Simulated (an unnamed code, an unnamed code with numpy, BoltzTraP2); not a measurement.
# Carriers in NaLaS2, part 3 of 3

Wanted: the gap, valleys, effective masses and constant-relaxation-time transport of NaLaS2.

unnamed code; DFT LDA, scalar-relativistic, plane waves, PAW.

So far. Step 5 (Bands over the whole zone): On this path the gap is indirect, 2.33 eV, with the valence top between Γ and S0 and the conduction bottom at F. The least direct gap is 2.75 eV. Step 8 (Effective masses): The refined gap is 2.330 eV, 48 meV under the value on the ground-state mesh, which misses an extremum. Spin–orbit coupling is left out, and with these heavy atoms it can move the edges and change the masses.

## Step 9: Transport from the interpolated bands

Boltzmann transport with one relaxation time: doping only moves the chemical potential, and τ drops out of the Seebeck and Hall coefficients.

This step: DFT LDA, scalar-relativistic, plane waves, PAW (unnamed code with numpy post-processing).

Numbers from this step:

```
hole density-of-states mass at 300 K     : 5.92 m_e, all valleys
electron density-of-states mass at 300 K : 1.5 m_e, all valleys; rough where light
gap used                                 : 2.330 eV
```

Rigid bands, constant relaxation time; rows that the mesh does not resolve are left out; y agrees with x. Transport, by row, the first 40 of 48 rows:

| T (K) | doping (cm^-3, + holes) | mu - E_VBM (eV) | S x (uV/K) | S z (uV/K) | sigma/tau x (1/(Ω m s)) | sigma/tau z (1/(Ω m s)) | kappa_e/tau x (W/(m K s)) | kappa_e/tau z (W/(m K s)) | S² sigma/tau x (W/(m K² s)) | S² sigma/tau z (W/(m K² s)) | R_H, B along z (cm³/C) | Lorenz number (1e-8 V²/K²) | conductivity mass (m_e) | minority/majority carriers | mean S with tau ~ 1/DOS (uV/K) |
| --- | --- | --- | --- | --- | --- | --- | --- | --- | --- | --- | --- | --- | --- | --- | --- |
| 300 | -1.00e21 | 2.551 | -46 | -45.6 | 3.67e19 | 4.21e19 | 2.55e14 | 2.94e14 | 7.78e10 | 8.77e10 | -0.0056 | 2.32 | 0.732 | 5.00e-44 | -22.6 |
| 300 | -3.00e20 | 2.429 | -95.4 | -94.9 | 1.21e19 | 1.41e19 | 7.83e13 | 9.03e13 | 1.10e11 | 1.27e11 | -0.0189 | 2.15 | 0.662 | 1.90e-41 | -62.3 |
| 300 | -1.00e20 | 2.368 | -164.1 | -164 | 4.20e18 | 4.87e18 | 2.50e13 | 2.89e13 | 1.13e11 | 1.31e11 | -0.0569 | 1.98 | 0.637 | 6.00e-40 | -122.9 |
| 300 | -3.00e19 | 2.324 | -256.5 | -256.7 | 1.28e18 | 1.48e18 | 7.25e12 | 8.37e12 | 8.42e10 | 9.77e10 | -0.19 | 1.89 | 0.628 | 1.10e-38 | -210.3 |
| 300 | -1.00e19 | 2.292 | -347.7 | -347.9 | 4.28e17 | 4.96e17 | 2.39e12 | 2.76e12 | 5.18e10 | 6.01e10 | -0.57 | 1.85 | 0.625 | 1.10e-37 | -299.6 |
| 300 | -3.00e18 | 2.26 | -450.2 | -450.4 | 1.29e17 | 1.49e17 | 7.12e11 | 8.23e11 | 2.61e10 | 3.03e10 | -1.9 | 1.84 | 0.624 | 1.30e-36 | -401.3 |
| 300 | -1.00e18 | 2.231 | -544.5 | -544.7 | 4.30e16 | 4.98e16 | 2.37e11 | 2.74e11 | 1.27e10 | 1.48e10 | -5.7 | 1.84 | 0.623 | 1.20e-35 | -495.4 |
| 300 | -1.00e17 | 2.171 | -742.8 | -742.9 | 4.30e15 | 4.98e15 | 2.37e10 | 2.74e10 | 2.37e9 | 2.75e9 | -57 | 1.84 | 0.623 | 1.20e-33 | -693.6 |
| 300 | 1.00e17 | 0.2118 | 901.2 | 886.7 | 1.50e15 | 2.38e15 | 9.11e9 | 1.19e10 | 1.21e9 | 1.87e9 | 51.4 | 1.87 | 1.57 | 1.20e-33 | 860.7 |
| 300 | 1.00e18 | 0.1523 | 702.8 | 688.3 | 1.50e16 | 2.38e16 | 9.11e10 | 1.19e11 | 7.38e9 | 1.13e10 | 5.14 | 1.87 | 1.58 | 1.20e-35 | 662.3 |
| 300 | 3.00e18 | 0.1238 | 608.1 | 593.6 | 4.48e16 | 7.13e16 | 2.74e11 | 3.56e11 | 1.66e10 | 2.51e10 | 1.71 | 1.87 | 1.58 | 1.40e-36 | 567.7 |
| 300 | 1.00e19 | 0.0924 | 504.5 | 489.9 | 1.50e17 | 2.38e17 | 9.14e11 | 1.19e12 | 3.81e10 | 5.71e10 | 0.515 | 1.87 | 1.58 | 1.20e-37 | 463.9 |
| 300 | 3.00e19 | 0.0634 | 410.3 | 395.5 | 4.48e17 | 7.12e17 | 2.76e12 | 3.59e12 | 7.55e10 | 1.11e11 | 0.172 | 1.89 | 1.58 | 1.30e-38 | 369.3 |
| 300 | 1.00e20 | 0.03 | 308.3 | 292.7 | 1.50e18 | 2.36e18 | 9.41e12 | 1.22e13 | 1.42e11 | 2.02e11 | 0.0519 | 1.93 | 1.58 | 1.10e-39 | 265.6 |
| 300 | 3.00e20 | -0.0051 | 219.4 | 201.6 | 4.50e18 | 6.98e18 | 2.99e13 | 3.86e13 | 2.16e11 | 2.83e11 | 0.0175 | 2.05 | 1.59 | 9.30e-41 | 171.6 |
| 300 | 1.00e21 | -0.0591 | 140.8 | 117.1 | 1.53e19 | 2.17e19 | 1.11e14 | 1.41e14 | 3.03e11 | 2.98e11 | 0.00536 | 2.31 | 1.61 | 3.40e-42 | 74.7 |
| 600 | -1.00e21 | 2.539 | -88.7 | -87.4 | 3.54e19 | 4.06e19 | 4.50e14 | 5.09e14 | 2.78e11 | 3.10e11 | -0.00561 | 2.11 | 0.759 | 4.40e-22 | -48.2 |
| 600 | -3.00e20 | 2.406 | -162.5 | -161.5 | 1.16e19 | 1.34e19 | 1.35e14 | 1.54e14 | 3.06e11 | 3.49e11 | -0.0189 | 1.93 | 0.693 | 1.90e-20 | -116.2 |
| 600 | -1.00e20 | 2.326 | -246 | -245.3 | 3.98e18 | 4.60e18 | 4.42e13 | 5.06e13 | 2.41e11 | 2.77e11 | -0.0569 | 1.85 | 0.674 | 2.70e-19 | -196.2 |
| 600 | -3.00e19 | 2.255 | -345.5 | -344.8 | 1.21e18 | 1.39e18 | 1.31e13 | 1.50e13 | 1.44e11 | 1.66e11 | -0.19 | 1.81 | 0.666 | 3.60e-18 | -293.9 |
| 600 | -1.00e19 | 2.196 | -438.9 | -438.2 | 4.03e17 | 4.66e17 | 4.37e12 | 5.00e12 | 7.76e10 | 8.95e10 | -0.569 | 1.8 | 0.664 | 3.40e-17 | -386.7 |
| 600 | -3.00e18 | 2.132 | -542.2 | -541.5 | 1.21e17 | 1.40e17 | 1.31e12 | 1.50e12 | 3.56e10 | 4.11e10 | -1.9 | 1.79 | 0.664 | 3.90e-16 | -489.8 |
| 600 | -1.00e18 | 2.075 | -636.7 | -636.1 | 4.04e16 | 4.67e16 | 4.36e11 | 4.99e11 | 1.64e10 | 1.89e10 | -5.69 | 1.79 | 0.663 | 3.50e-15 | -584.3 |
| 600 | -1.00e17 | 1.956 | -835.1 | -834.4 | 4.04e15 | 4.67e15 | 4.36e10 | 4.99e10 | 2.82e9 | 3.25e9 | -56.9 | 1.79 | 0.663 | 3.50e-13 | -782.7 |
| 600 | 1.00e17 | 0.4732 | 1005 | 978.2 | 1.53e15 | 2.03e15 | 1.75e10 | 2.00e10 | 1.55e9 | 1.95e9 | 49.7 | 1.8 | 1.66 | 3.50e-13 | 932.8 |
| 600 | 1.00e18 | 0.3541 | 806.9 | 779.8 | 1.53e16 | 2.03e16 | 1.75e11 | 2.00e11 | 9.97e9 | 1.24e10 | 4.97 | 1.8 | 1.66 | 3.50e-15 | 734.4 |
| 600 | 3.00e18 | 0.2972 | 712.3 | 685.1 | 4.59e16 | 6.10e16 | 5.24e11 | 6.00e11 | 2.33e10 | 2.86e10 | 1.66 | 1.8 | 1.66 | 3.90e-16 | 639.7 |
| 600 | 1.00e19 | 0.2348 | 608.6 | 581.5 | 1.53e17 | 2.03e17 | 1.75e12 | 2.00e12 | 5.67e10 | 6.87e10 | 0.497 | 1.8 | 1.66 | 3.50e-17 | 536.1 |
| 600 | 3.00e19 | 0.1776 | 514.2 | 487 | 4.59e17 | 6.09e17 | 5.24e12 | 6.00e12 | 1.21e11 | 1.44e11 | 0.166 | 1.8 | 1.66 | 3.80e-18 | 441.5 |
| 600 | 1.00e20 | 0.1139 | 411.3 | 384.1 | 1.53e18 | 2.02e18 | 1.75e13 | 2.00e13 | 2.59e11 | 2.98e11 | 0.0496 | 1.8 | 1.66 | 3.40e-19 | 338.4 |
| 600 | 3.00e20 | 0.053 | 319 | 292 | 4.61e18 | 5.98e18 | 5.24e13 | 5.99e13 | 4.69e11 | 5.09e11 | 0.0165 | 1.81 | 1.67 | 3.40e-20 | 245.5 |
| 600 | 1.00e21 | -0.0229 | 222.7 | 196.9 | 1.54e19 | 1.90e19 | 1.72e14 | 1.95e14 | 7.65e11 | 7.37e11 | 0.00485 | 1.8 | 1.69 | 2.40e-21 | 149.9 |
| 900 | -1.00e21 | 2.517 | -124 | -121.1 | 3.35e19 | 3.82e19 | 5.74e14 | 6.29e14 | 5.15e11 | 5.60e11 | -0.00565 | 1.88 | 0.804 | 1.40e-14 | -72.9 |
| 900 | -3.00e20 | 2.367 | -209 | -207 | 1.09e19 | 1.25e19 | 1.76e14 | 1.96e14 | 4.76e11 | 5.36e11 | -0.019 | 1.78 | 0.739 | 3.30e-13 | -155.5 |
| 900 | -1.00e20 | 2.264 | -297.4 | -295.5 | 3.72e18 | 4.28e18 | 5.87e13 | 6.55e13 | 3.29e11 | 3.74e11 | -0.057 | 1.73 | 0.721 | 3.80e-12 | -242.3 |
| 900 | -3.00e19 | 2.164 | -398.7 | -397 | 1.13e18 | 1.30e18 | 1.76e13 | 1.97e13 | 1.79e11 | 2.04e11 | -0.19 | 1.72 | 0.714 | 4.60e-11 | -343 |
| 900 | -1.00e19 | 2.076 | -492.7 | -491 | 3.77e17 | 4.34e17 | 5.86e12 | 6.55e12 | 9.15e10 | 1.05e11 | -0.571 | 1.71 | 0.712 | 4.20e-10 | -436.8 |
| 900 | -3.00e18 | 1.982 | -596.2 | -594.5 | 1.13e17 | 1.30e17 | 1.76e12 | 1.96e12 | 4.02e10 | 4.60e10 | -1.9 | 1.71 | 0.711 | 4.70e-9 | -540.2 |
| 900 | -1.00e18 | 1.897 | -690.8 | -689.1 | 3.77e16 | 4.34e16 | 5.86e11 | 6.55e11 | 1.80e10 | 2.06e10 | -5.71 | 1.71 | 0.711 | 4.30e-8 | -634.8 |
| 900 | -1.00e17 | 1.718 | -889.2 | -887.5 | 3.77e15 | 4.34e15 | 5.87e10 | 6.55e10 | 2.98e9 | 3.42e9 | -57.1 | 1.71 | 0.711 | 4.30e-6 | -833.2 |

Mean of the diagonal. Seebeck coefficient against p-type doping:

| p-type doping (cm^-3) | 300 K (μV/K) | 600 K (μV/K) | 900 K (μV/K) |
| --- | --- | --- | --- |
| 1.0e17 | 896 | 996 | 1046 |
| 1.0e18 | 698 | 798 | 848 |
| 3.0e18 | 603 | 703 | 753 |
| 1.0e19 | 500 | 600 | 649 |
| 3.0e19 | 405 | 505 | 555 |
| 1.0e20 | 303 | 402 | 451 |
| 3.0e20 | 214 | 310 | 358 |
| 1.0e21 | 133 | 214 | 257 |

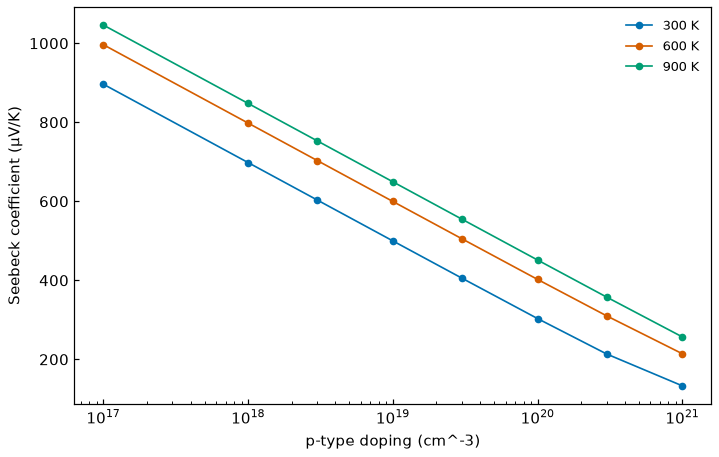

Seebeck coefficient against p-type doping.

The density of states has structure finer than the step of the table below, so its rows give means over 0.25 eV, whole bins alone (the curve runs from -1.5 to 3.82 eV). Peaks (eV: height): -1.460: 10.5, -0.500: 7.89, 3.760: 20.0.

Table of density of states by energy, zero at the valence-band maximum; means over each step:

| energy (eV) | density of states (states/eV/cell) |
| --- | --- |
| -1.25 | 3.81 |
| -1.00 | 3.64 |
| -0.75 | 4.42 |
| -0.50 | 6.96 |
| -0.25 | 5.56 |
| 0.00 | 0.908 |
| 0.25 | 0 |
| 0.50 | 0 |
| 0.75 | 0 |
| 1.00 | 0 |
| 1.25 | 0 |
| 1.50 | 0 |
| 1.75 | 0 |
| 2.00 | 0 |
| 2.25 | 0.0315 |
| 2.50 | 0.569 |
| 2.75 | 1.26 |
| 3.00 | 2.94 |
| 3.25 | 3.36 |
| 3.50 | 4.84 |

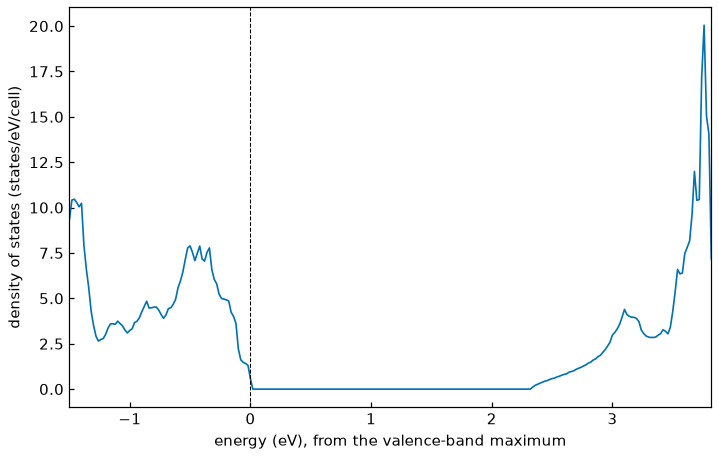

Density of states against energy.

Settings: bands on 18×18×18 points, 3241 star functions (5 a point), sums on 120×120×120; no shift of the gap.

The thermal density-of-states mass of electrons, 1.5 mₑ, agrees with 1.5 mₑ from the curvature and the valley count.

## Step 10: BoltzTraP2

A public code on the same bands checks the own sums.

This step: DFT LDA, scalar-relativistic, plane waves, PAW; rigid bands, constant relaxation time (BoltzTraP2 26.3.1).

Started as:

```
$ btp2 -vv -n 2 interpolate -m 8 -e -0.2 -E 0.2 boltztrap.boltztrap
$ btp2 -vv -n 2 integrate interpolation.bt2 250:800:250
```

Numbers of over 12 decimals in the logs are rounded to 6 here.

Output:

```text
[... loader messages cut ...]
INFO    │ successfully loaded a VASP calculation
INFO    │ Fermi energy: 0.254833
INFO    │ Number of independent second-order linear response tensors: 2
INFO    │ Nvalence (before BANDANA) = 32.0
INFO    │ BANDANA output
INFO    │ 10 0.108088 0.146907 True
INFO    │ 11 0.135577 0.162516 True
INFO    │ 12 0.151940 0.167082 True
INFO    │ 13 0.156996 0.207594 True
INFO    │ 14 0.175553 0.207594 True
INFO    │ 15 0.186063 0.212011 True
INFO    │ 16 0.297653 0.345993 True
INFO    │ 17 0.326112 0.349805 True
INFO    │ 18 0.344056 0.355174 True
INFO    │ 19 0.353279 0.357982 True
INFO    │ 20 0.356389 0.359870 True
INFO    │ 21 0.356389 0.367142 True
INFO    │ 22 0.362210 0.370442 True
INFO    │ 23 0.368258 0.388459 True
INFO    │ 24 0.374274 0.422138 True
INFO    │ 25 0.374274 0.429995 True
INFO    │ Nvalence (after BANDANA chops off low and high lying bands) = 12.0
INFO    │ there are 580 irreducible k points in the input
INFO    │ 4640 irreducible k points have been requested
INFO    │ 12 unique rotations
INFO    │ 55680 total k points in the sphere
INFO    │ 4857 irreducible k points have been generated
INFO    │ the interpolation took 1.54 s
INFO    │ about to save the results to <dir>
INFO    │ saving the results took 0.307 s
INFO    │ successfully loaded a BT2 calculation
INFO    │ Fermi energy: 0.254833
INFO    │ sucessfully loaded interpolation.bt2
INFO    │ rebuilding the bands took 2.48 s
INFO    │ computing the DOS took 1.57 s
INFO    │ smoothing the DOS took 0.000562 s
INFO    │ Temperatures: [250. 500. 750.]
INFO    │ Fermi level from DFT: 0.254833
INFO    │ Refined Fermi level: 0.254844
INFO    │ Intrinsic chemical potential for each T: [0.25484419 0.25484419 0.25484419]
INFO    │ Chemical potentials: [0.13007883 0.13047428 0.13086973 0.13126519 0.13166064 0.13205609
INFO    │  ...
INFO    │ computing the FD moments took 0.183 s
INFO    │ trace output file: interpolation.trace
INFO    │ conductivity/seebeck output file: interpolation.condtens
INFO    │ Hall coefficient output file: interpolation.halltens
INFO    │ JSON output file: interpolation.btj
```

The job ended after 9.3 s (2 threads of Arm Neoverse V2, shared host; peak memory 1.3 GiB; 13 s of CPU time).

Resolved: 1.6 or more steps of the interpolation mesh to the thermal or Fermi wavevector, and some 400 points in the thermal shell; interpolated between the rows of .condtens and .halltens to the stated doping; y agrees with x. Transport, by row:

| T (K) | doping (cm^-3, + holes) | mu - E_VBM (eV) | S x (uV/K) | S z (uV/K) | sigma/tau x (1/(Ω m s)) | sigma/tau z (1/(Ω m s)) | kappa_e/tau x (W/(m K s)) | kappa_e/tau z (W/(m K s)) | R_H xyz, B along z (cm³/C) | resolved by the mesh |
| --- | --- | --- | --- | --- | --- | --- | --- | --- | --- | --- |
| 250 | -1.00e21 | 2.553 | -38.4 | -38.4 | 3.68e19 | 4.24e19 | 2.17e14 | 2.49e14 | -0.00561 | yes |
| 250 | -3.00e20 | 2.432 | -81.6 | -81.2 | 1.22e19 | 1.41e19 | 6.72e13 | 7.75e13 | -0.019 | yes |
| 250 | -1.00e20 | 2.372 | -143.9 | -143.1 | 4.21e18 | 4.92e18 | 2.15e13 | 2.49e13 | -0.0572 | yes |
| 250 | -3.00e19 | 2.332 | -232.9 | -235 | 1.29e18 | 1.50e18 | 6.18e12 | 6.94e12 | -0.19 | yes |
| 250 | -1.00e19 | 2.304 | -323 | -326.7 | 4.33e17 | 4.96e17 | 2.03e12 | 2.25e12 | -0.572 | yes |
| 250 | -1.00e18 | 2.253 | -519 | -523.7 | 4.33e16 | 4.94e16 | 2.01e11 | 2.22e11 | -5.72 | yes |
| 250 | 1.00e18 | 0.1225 | 676.7 | 666.5 | 1.48e16 | 2.42e16 | 7.01e10 | 9.77e10 | 5.08 | yes |
| 250 | 1.00e19 | 0.0726 | 478.6 | 468.3 | 1.48e17 | 2.42e17 | 7.08e11 | 9.84e11 | 0.508 | yes |
| 250 | 3.00e19 | 0.0482 | 384.4 | 373.9 | 4.44e17 | 7.26e17 | 2.14e12 | 2.97e12 | 0.17 | yes |
| 250 | 1.00e20 | 0.0198 | 282.3 | 271.2 | 1.48e18 | 2.41e18 | 7.37e12 | 1.01e13 | 0.0514 | yes |
| 250 | 3.00e20 | -0.0113 | 193.6 | 180.3 | 4.44e18 | 7.12e18 | 2.40e13 | 3.24e13 | 0.0175 | yes |
| 250 | 1.00e21 | -0.0629 | 119.8 | 98.2 | 1.51e19 | 2.22e19 | 9.42e13 | 1.23e14 | 0.00542 | yes |
| 500 | -1.00e21 | 2.544 | -75.1 | -74.3 | 3.59e19 | 4.12e19 | 3.92e14 | 4.46e14 | -0.00561 | yes |
| 500 | -3.00e20 | 2.416 | -143.1 | -142.3 | 1.18e19 | 1.36e19 | 1.17e14 | 1.35e14 | -0.0189 | yes |
| 500 | -1.00e20 | 2.342 | -223.4 | -222.8 | 4.04e18 | 4.69e18 | 3.83e13 | 4.40e13 | -0.057 | yes |
| 500 | -3.00e19 | 2.281 | -321.4 | -321.2 | 1.23e18 | 1.42e18 | 1.13e13 | 1.30e13 | -0.19 | yes |
| 500 | -1.00e19 | 2.23 | -414.3 | -414.3 | 4.11e17 | 4.75e17 | 3.76e12 | 4.29e12 | -0.571 | yes |
| 500 | -1.00e18 | 2.13 | -611.9 | -612 | 4.12e16 | 4.76e16 | 3.75e11 | 4.27e11 | -5.71 | yes |
| 500 | 1.00e18 | 0.2835 | 780.7 | 754.7 | 1.52e16 | 2.15e16 | 1.55e11 | 1.85e11 | 5.1 | yes |
| 500 | 1.00e19 | 0.184 | 582.6 | 556.5 | 1.53e17 | 2.15e17 | 1.56e12 | 1.85e12 | 0.51 | yes |
| 500 | 3.00e19 | 0.1362 | 488.3 | 462.2 | 4.58e17 | 6.43e17 | 4.68e12 | 5.57e12 | 0.17 | yes |
| 500 | 1.00e20 | 0.0826 | 385.8 | 359.5 | 1.53e18 | 2.13e18 | 1.57e13 | 1.86e13 | 0.051 | yes |
| 500 | 3.00e20 | 0.0305 | 294.6 | 268 | 4.60e18 | 6.30e18 | 4.73e13 | 5.62e13 | 0.017 | yes |
| 500 | 1.00e21 | -0.0372 | 202.1 | 176 | 1.55e19 | 1.99e19 | 1.57e14 | 1.85e14 | 0.00503 | yes |
| 750 | -1.00e21 | 2.53 | -107.3 | -105.4 | 3.45e19 | 3.95e19 | 5.22e14 | 5.81e14 | -0.00562 | yes |
| 750 | -3.00e20 | 2.388 | -187.6 | -186.2 | 1.13e19 | 1.30e19 | 1.58e14 | 1.79e14 | -0.0189 | yes |
| 750 | -1.00e20 | 2.297 | -274 | -272.8 | 3.85e18 | 4.44e18 | 5.23e13 | 5.92e13 | -0.057 | yes |
| 750 | -3.00e19 | 2.211 | -374.6 | -373.5 | 1.17e18 | 1.35e18 | 1.56e13 | 1.77e13 | -0.19 | yes |
| 750 | -1.00e19 | 2.138 | -468.3 | -467.3 | 3.90e17 | 4.50e17 | 5.20e12 | 5.88e12 | -0.57 | yes |
| 750 | -1.00e18 | 1.988 | -666.3 | -665.3 | 3.90e16 | 4.50e16 | 5.18e11 | 5.87e11 | -5.7 | yes |
| 750 | 1.00e18 | 0.4653 | 835.4 | 808.1 | 1.51e16 | 1.87e16 | 1.93e11 | 2.08e11 | 4.76 | yes |
| 750 | 1.00e19 | 0.3164 | 637.1 | 609.8 | 1.51e17 | 1.87e17 | 1.94e12 | 2.09e12 | 0.476 | yes |
| 750 | 3.00e19 | 0.245 | 542.6 | 515.3 | 4.53e17 | 5.60e17 | 5.81e12 | 6.26e12 | 0.159 | yes |
| 750 | 1.00e20 | 0.166 | 439.4 | 412.1 | 1.51e18 | 1.86e18 | 1.93e13 | 2.08e13 | 0.0475 | yes |
| 750 | 3.00e20 | 0.0916 | 346.1 | 319.2 | 4.53e18 | 5.51e18 | 5.79e13 | 6.20e13 | 0.0158 | yes |
| 750 | 1.00e21 | 0.0023 | 246.6 | 221 | 1.51e19 | 1.76e19 | 1.90e14 | 2.00e14 | 0.00463 | yes |

## Step 11: Transport again, with the gap or the interpolation changed

Another number of star functions tests whether the interpolation has settled.

This step: DFT LDA, scalar-relativistic, plane waves, PAW (unnamed code with numpy post-processing).

Numbers from this step:

```yaml
hole_density_of_states_mass_at_300_k: 5.93 m_e, all valleys
```

Mean of the diagonal. The Seebeck coefficient by n-type doping:

| n-type doping (cm^-3) | 300 K (μV/K) | 600 K (μV/K) | 900 K (μV/K) |
| --- | --- | --- | --- |
| 1.0e17 | -743 | -835 | -889 |
| 1.0e18 | -545 | -636 | -690 |
| 3.0e18 | -450 | -542 | -596 |
| 1.0e19 | -348 | -439 | -492 |
| 3.0e19 | -256 | -345 | -398 |
| 1.0e20 | -164 | -246 | -297 |
| 3.0e20 | -95.2 | -162 | -208 |
| 1.0e21 | -45.9 | -88.2 | -123 |

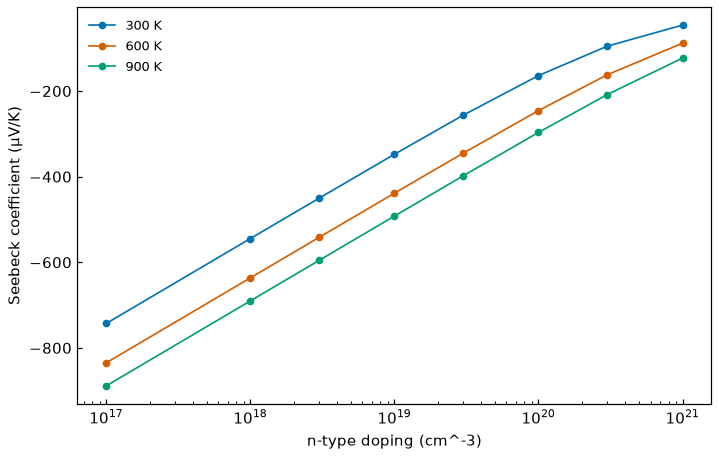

Seebeck coefficient against n-type doping.

Mean of the diagonal. Table of Seebeck coefficient by p-type doping:

| p-type doping (cm^-3) | 300 K (μV/K) | 600 K (μV/K) | 900 K (μV/K) |
| --- | --- | --- | --- |
| 1.0e17 | 896 | 996 | 1046 |
| 1.0e18 | 697 | 798 | 848 |
| 3.0e18 | 603 | 703 | 753 |
| 1.0e19 | 499 | 600 | 649 |
| 3.0e19 | 405 | 505 | 555 |
| 1.0e20 | 303 | 402 | 451 |
| 3.0e20 | 213 | 310 | 358 |
| 1.0e21 | 133 | 214 | 257 |

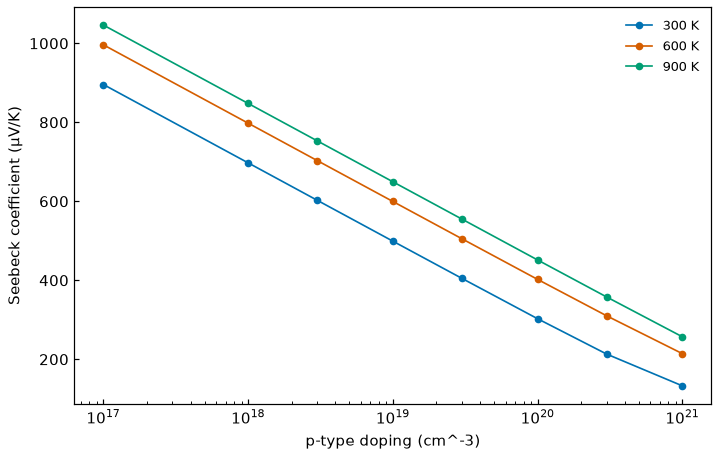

Seebeck coefficient, plotted against p-type doping.

Settings: bands on 18×18×18 points, 677 star functions (1 a point), sums on 70×70×70; no shift of the gap.

For p-type 1e18 cm⁻³ at 900 K the Seebeck coefficient goes from 848 to 848 µV/K.

## Step 12: Summary of results

```json
{
  "gap": "2.330 eV, indirect",
  "valence-band maximum": "Γ–S0 at 0.23",
  "conduction-band minimum": "F",
  "electron masses (mₑ)": "0.406, 0.479, 1.78",
  "electron valleys": "3",
  "hole masses (mₑ)": "0.822, 1.2, 22.2",
  "hole valleys": "6",
  "Seebeck coefficient at 300 K, n-type 1e19 cm⁻³ (x, y, z)": "-348, -348, -348 µV/K",
  "Seebeck coefficient at 300 K, p-type 1e19 cm⁻³ (x, y, z)": "504, 504, 490 µV/K"
}
```

**Reading.** NaLaS2 has an indirect gap of 2.33 eV at this level, from Γ–S0 at 0.23 to F, with conductivity masses of 0.59 mₑ (from the curvature) for electrons and 1.4 mₑ for holes. The conduction valley is strongly anisotropic: its heaviest mass is 4.4 times its lightest. At 1e20 cm⁻³ and 300 K the power factor over τ is larger for holes, by a factor of 1.4; equal relaxation times are assumed, which favours heavy bands. Between 1e17 and 1e18 cm⁻³ the Seebeck coefficient of holes falls by 198 µV/K, the (k/e) ln 10 = 198 µV/K a decade of a non-degenerate gas. Semilocal functionals usually give gaps that are too small, and light masses that are too light along with them. Spin–orbit coupling is left out, which can shift and split bands of the heavier elements. A valley off the symmetry points is so flat that its masses mean little at room temperature.

[Launcher and loader lines and one remark on files are left out of these logs.]

[Logs are printed without paths, hosts, clocks, repeated set-up lines and the standing remarks that a program may print on its own settings, such as how far it seeks lower states.]

[Hosts, paths, dates, database ids (printed as entryN), source tags and the programs' standing remarks are cut or masked in the printed files.]
